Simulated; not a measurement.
## Run report: Si, single-point calculation

Si (2 atoms in the cell), computed with DFT, PBE, plane waves, PAW, no spin polarisation.

The structure derives from an entry of the Crystallography Open Database.

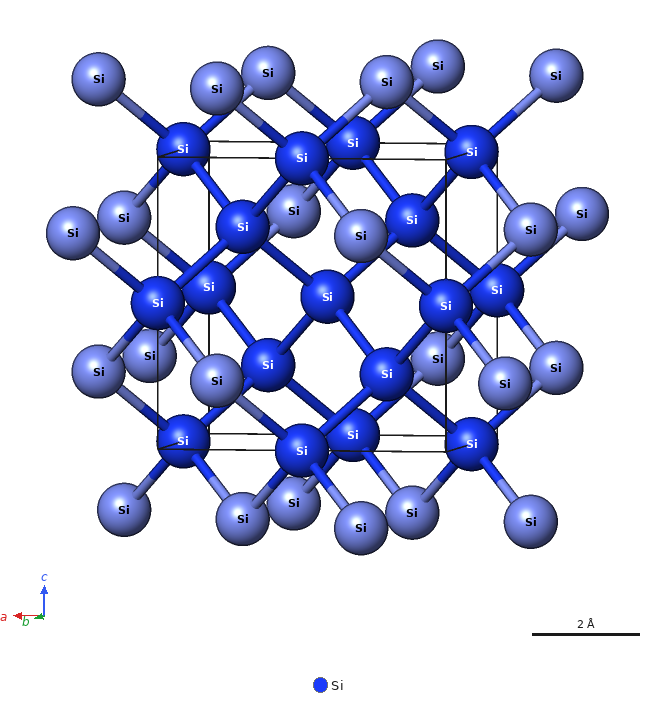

*The input geometry (ball-and-stick view of the cell 4 times as large as that of the calculation, set on its symmetry axes, seen at an oblique angle; neighbours outside the cell are drawn fainter).*

## Results in brief

- outcome: converged
- space group (tolerance 0.01 Å): Fd-3m (227)
- electrons treated: 8
- free energy: −1271.4906 eV
- Fermi energy: 6.008 eV
- gap on the k-point mesh: 0.60 eV
- gap on the band path: 0.60 eV
- pressure: 0.00 GPa
- largest force (length of the vector): under 0.001 eV/Å
- hardware: 1 thread of AMD EPYC (Zen 3), 192 GiB of memory available, shared host
- wall time: 31 s
- peak memory: 0.31 GiB

## Remarks

These settings are looser than, or depart from, a standard set-up, so the numbers are not reference values for this system. Warnings of the run: the cutoff is below the recommended one.

## The input
```yaml
crystal:
  lattice:
    - [0.0, 2.7376851584, 2.7376851584]
    - [2.7376851584, 0.0, 2.7376851584]
    - [2.7376851584, 2.7376851584, 0.0]
  atoms:
    - { symbol: Si, position: [0.75, 0.75, 0.75] }
    - { symbol: Si, position: [0.5, 0.5, 0.5] }
basis:
  ecutwfc: 240.0
kpoints:
  mp_grid: { grid: [10, 10, 10] }
  band_path:
    path:
      - [[0.0, 0.0, 0.0], [0.5, 0.0, 0.5], [0.625, 0.25, 0.625]]
      - [[0.375, 0.375, 0.75], [0.0, 0.0, 0.0], [0.5, 0.5, 0.5], [0.5, 0.25, 0.75], [0.5, 0.0, 0.5]]
    npoints: 14
hamiltonian:
  xc: pbe
scf:
  occupations: { method: fixed }
  n_extra_bands: 6
output:
  forces: true
  stress: true
  eigenvalues: true
  populations: true
  dos: { projected: true, de: 0.02, nscf_kmesh: { grid: [15, 15, 15] } }
  bader: true
  write_density: true
  write_potential: true
  elf: true
  volumetric_format: npy
```

Launch command:
```bash
dft run input.yaml --threads 1 --pin off --max-ram 2560MiB --backend cpu --events-out ev --progress --plain --runs-dir out
```

## Output
```
Warning: basis.ecutwfc = 240 eV is below the records' recommended 420 eV, and the density's cutoff is lower with it unless basis.ecutrho_ratio is high enough to keep the records' density cutoff: compare with a run at a higher cutoff
scf.n_extra_bands = 6 over 4 filled bands (N_el = 8.0): the run solves 10 bands
Engine: dft, x86_64-unknown-linux-gnu
Pseudopotentials: kind: paw
Pseudopotential: Si, paw, valence charge 4, recommended cutoff 420 eV (normal), Si.paw
Functional definition: PBE
  parameter kappa = 0.804
  parameter beta = 0.06672455060314922
  exchange = pbe_x(kappa = kappa, mu = beta*pi^2/3)
  correlation = pbe_c(beta = beta)
Crystal: 2 atoms, lattice volume = 41.037 Å³
Basis set: ecut = 240 eV, 331 PW (Γ), exchange–correlation on 40×40×40 points (8 copies of the dense FFT grid, shifted against one another)
Bands: 10, of which v1, the nominal top of the filled ones, is band 4 counted from 1 (3 counted from 0)
Symmetry: 48 space group operations
Space group: Fd-3m (ITA 227), of the structure as read, at distance tolerance 3.4e-5 Å
k-points: 47 of 1000
Non-local potential: Si, projectors of the file, l = 0: 2, l = 1: 2, l = 2: 2
PAW form: soft (Blöchl's): semilocal exchange-correlation on the pseudo side does not see the compensation charge
PAW one-centre angular grid: Si, 110 points (default); XC on 64 Gauss nodes
Initial density: superposition of atomic densities (neutral atoms: chi_scale 0, normalization atom), corrected by the library's trained network
Initial wavefunctions: pseudopotential atomic-orbital guess
Functional: x = pbe(κ = 0.804, μ = 0.2195149727645171), c = pbe(β = 0.06672455060314922)
SCF iter   1: F=—  HF=-1271.488979 eV  |F-HF|=—  |Δ(HF+E_count)|=         —  Δρ=2.31e-3  dr2=8.75e-4  ethr=1.77e-3  ⟨swp⟩=4.7  Hψ=2925  notcnv=0  defer=168
preconditioner: auto → none  [insulator: Δε(μ)=0.598 eV  Ē_g=10.940 eV  n_scr=8 (ndim 8)  ℏωp=16.4 eV  f_vac=0.000  ε∞_Penn≈3.2]
SCF iter   2: F=—  HF=-1271.489835 eV  |F-HF|=—  |Δ(HF+E_count)|=   8.56e-4  Δρ=1.08e-3  dr2=1.38e-4  ethr=1.09e-5  ⟨swp⟩=2.0  Hψ=1079  notcnv=0  defer=181
SCF iter   3: F=—  HF=-1271.490160 eV  |F-HF|=—  |Δ(HF+E_count)|=   3.26e-4  Δρ=1.50e-4  dr2=3.01e-6  ethr=1.73e-6  ⟨swp⟩=3.0  Hψ=678  notcnv=0  defer=180
SCF iter   4: F=—  HF=-1271.490593 eV  |F-HF|=—  |Δ(HF+E_count)|=   4.33e-4  Δρ=1.80e-5  dr2=5.80e-8  ethr=1.25e-9  ⟨swp⟩=10.7  Hψ=3532  notcnv=0
iter 5 did not close the SCF: its close was put off for the readings that it lacked (scf_convergence_deferred on its scf_iter line)
SCF iter   5: F=-1271.490593 eV  HF=-1271.490593 eV  |F-HF|=1.72e-9  |Δ(HF+E_count)|=   4.46e-8  Δρ=3.30e-6  dr2=4.35e-9  ethr=7.25e-10  ⟨swp⟩=2.0  Hψ=577  notcnv=0
SCF iter   6: F=-1271.490593 eV  HF=-1271.490593 eV  |F-HF|=7.98e-11  |Δ(HF+E_count)|=   1.08e-9  Δρ=6.97e-7  dr2=2.09e-10  ethr=5.43e-11  ⟨swp⟩=4.0  Hψ=1799  notcnv=0
SCF 1 converged in 6 iterations: F = -1271.490593 eV  dr2 = 2.09e-10
  greatest PAW one-centre occupation: 0.634 electrons in one spin orbital (limit 2), on the Si atom at site 1 (counted from 0), in its partial waves of l = 0
```

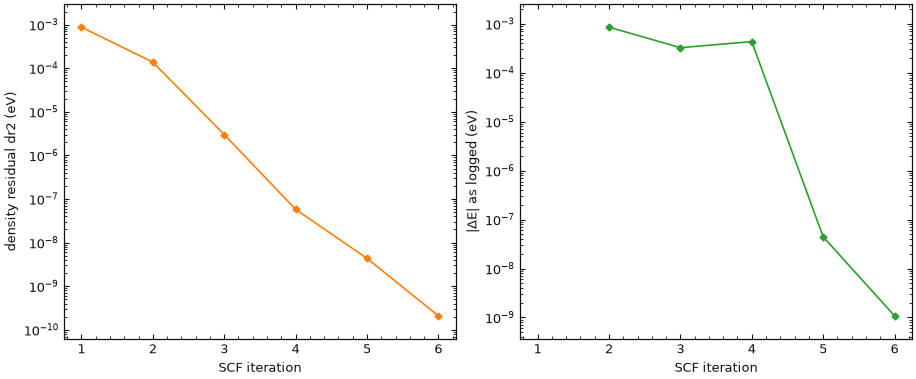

*Convergence of the self-consistent field: density residual dr2 and size of the energy change against the SCF iteration.*

The residual falls at every step.

```
NSCF: frozen V_eff on 86 k-points
NSCF: frozen V_eff on 120 k-points
SCF converged after 6 iterations
Free energy (F): -1271.490593 eV
Harris-Foulkes:  -1271.490593 eV  (|F-HF|=7.98e-11)
Internal energy: -1271.490593 eV  (E = F + TS)
E sigma→0 (E₀):  -1271.490593 eV
Fermi energy:    6.008497 eV
--- Per-component energies (eV) ---
  E_band       = 7.963946
  E_kinetic    = 79.795764
  E_local      = -56.159059  (includes V_loc(G=0)·N_el)
  E_nonlocal   = 52.065505
  E_hartree    = 15.162822
  E_xc         = -110.101515
  E_vxc        = -93.098761  (∫ρ·V_xc dr)
  E_paw        = -1025.586886  (= ΣΔE_a)
  E_vpaw       = -4.965191  (= ΣTr[D̂ρ^β])
  E_aug_tail   = 0.000133  (compensation charges beyond the density's cutoff)
  E_ewald      = -226.667356
  E_smearing   = -0.000000  (= −TS)
  E_closure    = 0.000000  (closes the sum)
  Σ components = -1271.490593   (vs F -1271.490593, Δ=0.00e0)
--- Forces (eV/Å), atoms counted from 1 ---
  atom   1  Si    -0.00000000    -0.00000000    -0.00000000
  atom   2  Si    -0.00000000    -0.00000000     0.00000000
  max |Σ_I F_I| component: 5.55e-17 eV/Å
--- Stress (GPa, compression-positive) ---
       -0.003009       0.000000      -0.000000
        0.000000      -0.003009      -0.000000
       -0.000000       0.000000      -0.003009
  P = ⅓ Tr σ = -0.0030 GPa (-0.030 kbar)
--- Band table (eV; the first three rows and the last of 47) ---
  k-point 0: bands = ["-5.8184", "6.0085", "6.0085", "6.0085", "8.5558", "8.5558", "8.5558", "9.0594", "13.7210", "13.7210"]
  k-point 1: bands = ["-5.6901", "4.8553", "5.8134", "5.8134", "8.5038", "8.8411", "8.8411", "10.0563", "13.3684", "13.3684"]
  k-point 2: bands = ["-5.3114", "3.0123", "5.4380", "5.4380", "8.1255", "9.3431", "9.3431", "11.8403", "13.0563", "13.0563"]
  k-point 46: bands = ["-1.6221", "-1.6221", "2.3185", "2.3185", "9.4215", "9.4215", "11.8485", "11.8485", "16.4445", "16.4445"]
--- Löwdin populations: 2 sites ---
  site symbol       q [e]
     0     Si      3.9636
     1     Si      3.9636
  spilling = 0.009098 (of n_electrons = 8.000000)
--- Bader charges: 2 sites ---
  site symbol  charge [e]  shift [e]
     0     Si      0.0000     0.0000
     1     Si      0.0000     0.0000
  estimated error of the sums over rays = 1.1e-4 e
```
